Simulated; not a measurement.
# Hg2Se: a closer look at a trial structure

Aim: for this structure of Hg2Se, compute bands, density of states and charges, tighten the relaxation, test it by its phonons and fit an equation of state.

Program: an electronic-structure code. Level of theory: DFT PBE, scalar-relativistic, plane waves, PAW. These are calculated values, not measurements.

2 further runs of the same task are left out: 1 that didn't finish, 1 set aside as unsound or not needed.

**1. The structure to begin with**

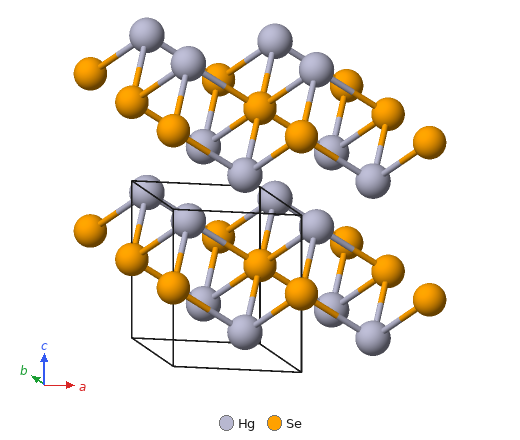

Start, viewed slightly off an axis; mercury light grey, selenium orange. 2×2×2 cells are drawn. Atoms on the faces are drawn again on the opposite ones.

Structure file:

```
Hg Se
1.0
     4.15324    0.00000    0.00000
    -2.07662    3.59681    0.00000
     0.00000    0.00000    5.13023
Hg Se
2 1
Direct
  0.66667 0.33333 0.18223
  0.33333 0.66667 0.81777
  0.00000 0.00000 0.50000
```

It is the end of an earlier relaxation with the same method, from a database cell with other species swapped in; it is a trial structure. At a tolerance of 0.05 Å it has space group P-3m1 (No. 164); it has 25.55 Å³/atom, an uncorrected energy of -0.04 eV/atom over the elements.

**2. Electronic structure at the relaxed geometry**

input.yaml

```yaml
crystal:
  lattice:
    - [4.1532357539, 0.0, 0.0]
    - [-2.0766178769, 3.5968076708, 0.0]
    - [0.0, 0.0, 5.1302253869]
  atoms:
    - { symbol: Hg, position: [0.6666666667, 0.3333333333, 0.1822306621] }
    - { symbol: Hg, position: [0.3333333333, 0.6666666667, 0.8177693379] }
    - { symbol: Se, position: [0.0, 0.0, 0.5] }
basis:
  ecutwfc: 420
kpoints:
  mp_grid: { grid: [12, 12, 10] }
  band_path:
    path:
      - [[0.0, 0.0, 0.0], [0.5, 0.0, 0.0], [0.33333333, 0.33333333, 0.0], [0.0, 0.0, 0.0], [0.0, 0.0, 0.5], [0.5, 0.0, 0.5], [0.33333333, 0.33333333, 0.5], [0.0, 0.0, 0.5]]
      - [[0.5, 0.0, 0.5], [0.5, 0.0, 0.0]]
      - [[0.33333333, 0.33333333, 0.5], [0.33333333, 0.33333333, 0.0]]
    npoints: 14
hamiltonian:
  xc: pbe
scf:
  occupations: { method: gaussian, width: 0.1 }
  n_extra_bands: 7
output:
  forces: true
  stress: true
  eigenvalues: true
  populations: true
  dos: { projected: true, de: 0.02, nscf_kmesh: { grid: [15, 15, 12] } }
  bader: true
  write_density: true
  write_potential: true
  elf: true
  volumetric_format: npy
```

The run is started by

```
dft run input.yaml --threads 1 --pin off --max-ram 2048MiB --backend cpu --events-out ev --progress --plain --runs-dir out
```

Log:

```text
Warning: RAYON_NUM_THREADS=1 ignored (pool sized by the plan → 1); use --threads N
scf.n_extra_bands = 7 over 28 filled bands (N_el = 56.0): the run solves 35 bands
Engine: dft, x86_64-unknown-linux-gnu
Pseudopotentials: kind: paw
Pseudopotential: Hg, paw, valence charge 20, recommended cutoff 420 eV (normal), Hg.paw
Pseudopotential: Se, paw, valence charge 16, recommended cutoff 420 eV (normal), Se.paw
Functional definition: PBE
  parameter kappa = 0.804
  parameter beta = 0.06672455060314922
  exchange = pbe_x(kappa = kappa, mu = beta*pi^2/3)
  correlation = pbe_c(beta = beta)
Crystal: 3 atoms, lattice volume = 76.637 Å³
Basis set: ecut = 420 eV, 1487 PW (Γ), exchange–correlation on 60×60×72 points (8 copies of the dense FFT grid, shifted against one another)
Bands: 35, of which v1, the nominal top of the filled ones, is band 28 counted from 1 (27 counted from 0)
Symmetry: 12 space group operations
Space group: P-3m1 (ITA 164), of the structure as read, at distance tolerance 4.2e-5 Å
k-points: 162 of 1440
Non-local potential: Hg, projectors of the file, l = 0: 3, l = 1: 2, l = 2: 2, l = 3: 1
Non-local potential: Se, projectors of the file, l = 0: 2, l = 1: 2, l = 2: 3, l = 3: 1
PAW form: soft (Blöchl's): semilocal exchange-correlation on the pseudo side does not see the compensation charge
PAW one-centre angular grid: Hg, 590 points (default); XC on 64 Gauss nodes
PAW one-centre angular grid: Se, 590 points (default); XC on 64 Gauss nodes
Initial density: superposition of atomic densities (neutral atoms: chi_scale 0, normalization atom), corrected by the library's trained network
Initial wavefunctions: pseudopotential atomic-orbital guess
Functional: x = pbe(κ = 0.804, μ = 0.2195149727645171), c = pbe(β = 0.06672455060314922)
SCF iter   1: F=—  HF=-33096.074561 eV  |F-HF|=—  |Δ(HF+E_count)|=         —  Δρ=1.31e-3  dr2=2.01e-3  ethr=1.77e-3  ⟨swp⟩=5.9  Hψ=21506  notcnv=0  defer=44
preconditioner: auto → LDOS  [metal: Δε(μ)=0.049 eV  Ē_g=11.668 eV  σ=0.100 eV  W_gap=0.27  n_scr=22 (ndim 8)  ℏωp=23.2 eV  f_vac=0.046  D(μ)=0.92/eV (n_scr^D=2)  β→1.0]
SCF iter   2: F=—  HF=-33096.075605 eV  |F-HF|=—  |Δ(HF+E_count)|=   1.04e-3  Δρ=3.39e-4  dr2=7.26e-5  ethr=3.59e-6  ⟨swp⟩=2.0  Hψ=9434  notcnv=0  defer=61
SCF iter   3: F=—  HF=-33096.075597 eV  |F-HF|=—  |Δ(HF+E_count)|=   7.52e-6  Δρ=1.79e-4  dr2=3.56e-5  ethr=1.30e-7  ⟨swp⟩=2.0  Hψ=9494  notcnv=0  defer=61
SCF iter   4: F=—  HF=-33096.075575 eV  |F-HF|=—  |Δ(HF+E_count)|=   2.26e-5  Δρ=7.78e-5  dr2=6.78e-6  ethr=6.36e-8  ⟨swp⟩=2.0  Hψ=8497  notcnv=0  defer=61
SCF iter   5: F=—  HF=-33096.075570 eV  |F-HF|=—  |Δ(HF+E_count)|=   4.21e-6  Δρ=1.88e-5  dr2=4.40e-7  ethr=1.21e-8  ⟨swp⟩=2.0  Hψ=8503  notcnv=0  defer=61
SCF iter   6: F=-33096.075570 eV  HF=-33096.075570 eV  |F-HF|=9.07e-9  |Δ(HF+E_count)|=   2.45e-7  Δρ=2.63e-6  dr2=4.36e-9  ethr=1.79e-10  ⟨swp⟩=12.1  Hψ=42647  notcnv=0
SCF 1 converged in 6 iterations: F = -33096.075570 eV  dr2 = 4.36e-9
  Residual-converged pass: ⟨swp⟩=1.0  Hψ=6332  notcnv=0  max |occ|·‖R‖ = 7.1e-9 eV (tolerance 1.0e-8 eV)  dr2=4.36e-9  dr2_onsite=9.37e-9  max |Δocc| = 5.2e-11
NSCF: frozen V_eff on 129 k-points
NSCF: frozen V_eff on 284 k-points
SCF converged after 6 iterations
Free energy (F): -33096.075570 eV
Harris-Foulkes:  -33096.075570 eV  (|F-HF|=9.07e-9)
Internal energy: -33096.070915 eV  (E = F + TS)
E sigma→0 (E₀):  -33096.073243 eV
Entropy (-TS):   -0.004655 eV (-1.552 meV/atom)
Fermi energy:    11.114975 eV
--- Per-component energies (eV) ---
  E_band       = -1236.188974
  E_kinetic    = 1324.227671
  E_local      = -7832.522048  (includes V_loc(G=0)·N_el)
  E_nonlocal   = -449.630320
  E_hartree    = 3504.283549
  E_xc         = -544.113488
  E_vxc        = -621.493096  (∫ρ·V_xc dr)
  E_paw        = -21800.873483  (= ΣΔE_a)
  E_vpaw       = -665.346706  (= ΣTr[D̂ρ^β])
  E_aug_tail   = 0.001261  (compensation charges beyond the density's cutoff)
  E_ewald      = -7297.444057
  E_smearing   = -0.004655  (= −TS)
  E_closure    = 0.000000  (closes the sum)
  Σ components = -33096.075570   (vs F -33096.075570, Δ=0.00e0)
--- Forces (eV/Å), atoms counted from 1 ---
  atom   1  Hg    -0.00000000     0.00000000     0.00008248
  atom   2  Hg     0.00000000    -0.00000000    -0.00008248
  atom   3  Se     0.00000000    -0.00000000     0.00000000
  max |Σ_I F_I| component: 3.47e-18 eV/Å
--- Stress (GPa, compression-positive) ---
        0.028970       0.000000       0.000000
        0.000000       0.028970       0.000000
        0.000000       0.000000       0.022693
  P = ⅓ Tr σ = 0.0269 GPa (0.269 kbar)
--- Band table (eV; the first three rows and the last of 162) ---
  k-point 0: bands = ["-103.2561", "-103.2546", "-51.7215", "-51.7133", "-51.7133", "-51.7011", "-51.6977", "-51.6977", "-36.2909", "-36.2860", "-36.2860", "-36.2692", "-36.2692", "-1.8486", "4.1582", "4.1658", "4.1658", "4.4855", "4.4855", "5.1285", "5.1432", "5.1432", "5.1684", "5.1684", "6.1057", "7.6912", "10.7314", "10.7314", "14.4001", "15.3123", "16.1804", "16.1804", "19.8441", "20.7880", "20.7880"]
  k-point 1: bands = ["-103.2561", "-103.2546", "-51.7214", "-51.7133", "-51.7133", "-51.7011", "-51.6977", "-51.6977", "-36.2909", "-36.2860", "-36.2860", "-36.2692", "-36.2692", "-1.8365", "4.1388", "4.1388", "4.1573", "4.4959", "4.4959", "5.1044", "5.1159", "5.1159", "5.2222", "5.2222", "5.8823", "8.0243", "10.7045", "10.7045", "14.0758", "15.5862", "16.2671", "16.2671", "19.8168", "20.5936", "20.5936"]
  k-point 2: bands = ["-103.2561", "-103.2546", "-51.7213", "-51.7133", "-51.7133", "-51.7013", "-51.6978", "-51.6978", "-36.2909", "-36.2860", "-36.2860", "-36.2692", "-36.2692", "-1.8042", "4.0816", "4.0816", "4.1547", "4.5037", "4.5037", "4.9796", "5.1249", "5.1249", "5.2888", "5.2888", "5.5689", "8.7163", "10.6349", "10.6349", "13.4555", "16.0899", "16.5185", "16.5185", "19.8166", "20.1242", "20.1242"]
  k-point 161: bands = ["-103.2553", "-103.2553", "-51.7201", "-51.7201", "-51.7158", "-51.6971", "-51.6971", "-51.6960", "-36.2908", "-36.2860", "-36.2860", "-36.2691", "-36.2691", "-1.2894", "4.1546", "4.2187", "4.2187", "4.5463", "4.7280", "4.7280", "5.0734", "5.0734", "5.1175", "5.8329", "7.7022", "7.7022", "8.6848", "9.3532", "9.3532", "16.6987", "16.7850", "16.7850", "18.9423", "21.0903", "21.0903"]
--- Löwdin populations: 3 sites ---
  site symbol       q [e]
     0     Hg     19.3622
     1     Hg     19.3622
     2     Se     16.8673
  spilling = 0.007290 (of n_electrons = 56.000000)
--- Bader charges: 3 sites ---
  site symbol  charge [e]  shift [e]
     0     Hg      0.1975     0.0000
     1     Hg      0.1975     0.0000
     2     Se     -0.3949     0.0000
  estimated error of the sums over rays = 3.2e-4 e
```

Run time: 38 s. Hardware: 1 thread of Intel Xeon 6975P-C (Granite Rapids), shared host; peak memory 0.74 GiB.

Site by site:

```csv
atom,Löwdin electrons,Bader charge (e),Bader volume (Å³)
Hg1,19.36,+0.20,25.5
Hg2,19.36,+0.20,25.5
Se3,16.87,-0.39,25.7
```

The Löwdin counts miss 0.41 of the 56 electrons, which the atomic orbitals do not span, so they are no charges.

bands.tsv at the labelled points (eV, zero at the Fermi level; the bands nearest the Fermi level):

```
point  band 25  band 26  band 27  band 28  band 29  band 30  band 31  band 32
    Γ    -5.01    -3.42    -0.38    -0.38     3.29     4.20     5.07     5.07
    M    -5.11    -1.73    -1.71    -1.51     0.33     2.03     6.22     6.38
    K    -4.63    -4.63    -1.24     1.19     1.19     2.40     3.35     3.35
    Γ    -5.01    -3.42    -0.38    -0.38     3.29     4.20     5.07     5.07
    A    -5.69    -0.66    -0.66    -0.18     0.28     6.67     6.67     6.87
    L    -4.40    -3.30    -3.20    -0.89     2.06     2.66     3.84     6.29
    H    -3.41    -3.41    -2.43    -1.76    -1.76     5.58     5.67     5.67
    A    -5.69    -0.66    -0.66    -0.18     0.28     6.67     6.67     6.87
    L    -4.40    -3.30    -3.20    -0.89     2.06     2.66     3.84     6.29
    M    -5.11    -1.73    -1.71    -1.51     0.33     2.03     6.22     6.38
    H    -3.41    -3.41    -2.43    -1.76    -1.76     5.58     5.67     5.67
    K    -4.63    -4.63    -1.24     1.19     1.19     2.40     3.35     3.35
```

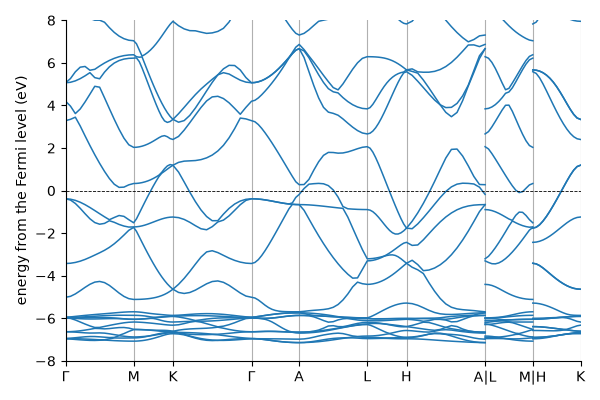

Bands along the path. Deeper bands lie below the window drawn.

States per cell in windows of 1 eV, from dos.tsv and pdos.tsv (zero at the Fermi level):

```csv
from,to,total,Hg 6s,Hg 5d,Se 4p
-7,-6,13.59,0.47,12.60,0.45
-6,-5,5.43,0.20,5.05,0.15
-5,-4,1.55,0.62,0.40,0.45
-4,-3,1.29,0.48,0.13,0.63
-3,-2,1.13,0.30,0.09,0.67
-2,-1,1.79,0.22,0.13,1.30
-1,0,1.75,0.36,0.11,1.14
0,1,0.92,0.37,0.03,0.36
1,2,0.83,0.38,0.02,0.27
2,3,0.57,0.13,0.00,0.08
3,4,1.33,0.05,0.01,0.05
4,5,1.70,0.06,0.01,0.09
5,6,2.29,0.10,0.01,0.14
```

Below -7 eV lie 29 or so more states.

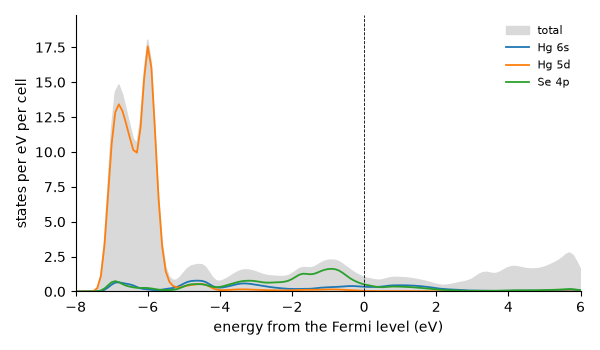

Total and projected density of states, smoothed over about 0.40 eV.

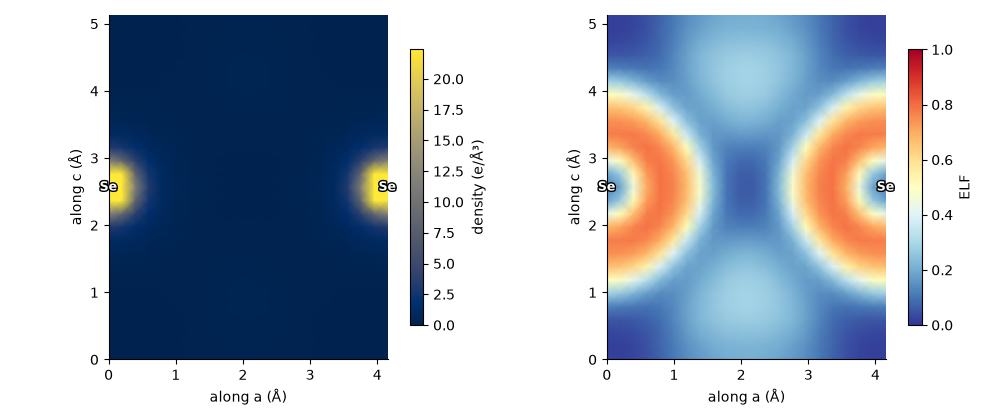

Density (left) and ELF (right) in a lattice plane of the grid's cell (edges 4.15 and 5.13 Å, at 0.000 of the third edge), which holds Se. Only atoms in the plane are labelled; the density scale stops at 22.39 e/Å³. Both are smooth fields of the valence electrons: close to the nuclei they are not physical.

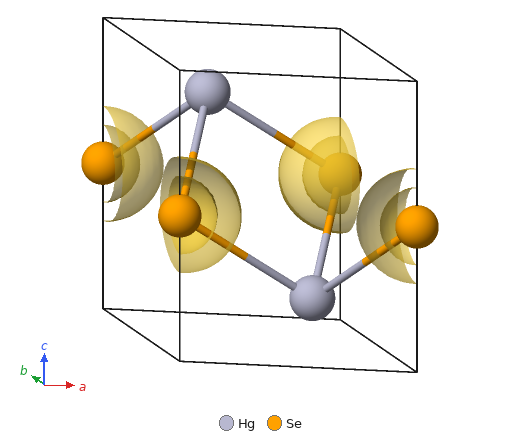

Surface of ELF = 0.74, drawn in one cell.

Outside the cores ELF peaks at 0.80 in the shell around Se, 0.8 Å from Se.

**3. Relaxing to 0.001 eV/Å, on the response runs' mesh and smearing**

input.yaml

```yaml
crystal:
  lattice:
    - [4.1532357539, 0.0, 0.0]
    - [-2.0766178769, 3.5968076708, 0.0]
    - [0.0, 0.0, 5.1302253869]
  atoms:
    - { symbol: Hg, position: [0.6666666667, 0.3333333333, 0.1822306621] }
    - { symbol: Hg, position: [0.3333333333, 0.6666666667, 0.8177693379] }
    - { symbol: Se, position: [0.0, 0.0, 0.5] }
basis:
  ecutwfc: 420
kpoints:
  mp_grid: { grid: [12, 12, 10] }
hamiltonian:
  xc: pbe
scf:
  occupations: { method: fermi_dirac, width: 0.15 }
output:
  forces: true
  stress: true
  eigenvalues: true
relax:
  adjacent_minimum: "off"
  f_tol: 0.001
  max_steps: 60
  cell: { stress_tol: 0.01 }
```

The run is started by

```
dft run input.yaml --threads 1 --pin off --max-ram 2048MiB --backend cpu --events-out ev --progress --plain --runs-dir out
```

Log (excerpt; [...] marks lines left out):

```text
Warning: RAYON_NUM_THREADS=1 ignored (pool sized by the plan → 1); use --threads N
band count auto-derived: 35 (N_el = 56.0; filled up to band 28; 34 by the electrons, moments and atoms)
[...]
Pseudopotentials: kind: paw
Pseudopotential: Hg, paw, valence charge 20, recommended cutoff 420 eV (normal), Hg.paw
Pseudopotential: Se, paw, valence charge 16, recommended cutoff 420 eV (normal), Se.paw
Functional definition: PBE
[...]
Crystal: 3 atoms, lattice volume = 76.637 Å³
[...]
  cell:  # Å, volume = 76.7980 Å³
    - [4.154675524018553, -2.887747288657916e-11, 6.984003066307051e-19]
    - [-2.077337761984268, 3.5980545482959307, -2.3280010220898633e-19]
    - [8.626890443017869e-19, 1.6602458398041907e-19, 5.137419430407982]
  atoms:
    - { symbol: Hg, position: [0.6666666666666667, 0.33333333333333337, 0.18177437747721856] }
    - { symbol: Hg, position: [0.3333333333333334, 0.6666666666666667, 0.8182256225227816] }
    - { symbol: Se, position: [2.407412430484045e-35, 2.1064858766735392e-35, 0.5000000000000001] }
```

It took 37 s on 1 thread of Intel Xeon 6975P-C (Granite Rapids), shared host; peak memory 0.64 GiB.

Step by step:

```
step  energy from step 1 (eV/cell)  largest force component (eV/Å)  pressure (GPa)  volume (Å³)
   1                        0.0000                          0.0164            0.11        76.64
   2                        0.0000                          0.0072           -0.05        76.86
   3                       -0.0001                          0.0002            0.00        76.80
   4                       -0.0001                          0.0002            0.00        76.80
```

Step 1 is the start. Step 4 repeats the geometry before it on a plane-wave basis chosen anew for that cell, so its energy need not be comparable with the rows above.

|  | before | after | change |
| --- | --- | --- | --- |
| a (Å) | 4.153 | 4.155 | 0.0 % |
| b (Å) | 4.153 | 4.155 | 0.0 % |
| c (Å) | 5.130 | 5.137 | +0.1 % |
| volume (Å³/atom) | 25.55 | 25.60 | +0.2 % |
| shortest distance (Å) | 2.900 | 2.903 | +0.1 % |
| space group (0.01 Å) | P-3m1 | P-3m1 | same |

The run keeps the 12 symmetry operations of the start, so it could not have lowered the symmetry.

**4. The same system, input altered**

input.yaml

```yaml
crystal:
  lattice:
    - [4.154675524, 0.0, 0.0]
    - [-2.077337762, 3.5980545483, 0.0]
    - [0.0, 0.0, 5.1374194304]
  atoms:
    - { symbol: Hg, position: [0.6666666667, 0.3333333333, 0.1817743775] }
    - { symbol: Hg, position: [0.3333333333, 0.6666666667, 0.8182256225] }
    - { symbol: Se, position: [0.0, 0.0, 0.5] }
basis:
  ecutwfc: 420
kpoints:
  mp_grid: { grid: [12, 12, 10], kspacing: 0.3 }
hamiltonian:
  xc: pbe
scf:
  occupations: { method: fermi_dirac, width: 0.15 }
  max_iter: 60
output:
  forces: true
  eigenvalues: true
  stress: true
```

The run is started by

```
dft run input.yaml --threads 1 --pin off --max-ram 2048MiB --backend cpu --events-out ev --progress --plain --runs-dir out
```

Log:

```text
Error: invalid value for `kpoints.mp_grid.kspacing`: mutually exclusive with `grid` — set one or the other
```

It took 0.06 s on 1 thread of Intel Xeon 6975P-C (Granite Rapids), shared host; peak memory 0.09 GiB.

**5. Why it ended so**

The run ended at the input check. The line that matters: «invalid value for `kpoints.mp_grid.kspacing`: mutually exclusive with `grid` — set one or the other»

The suspect setting: kpoints.mp_grid.kspacing is 0.3. The mesh can't be built from what was typed.

What to do: delete kpoints.mp_grid.kspacing.

(Part 1 of 3 ends here.)
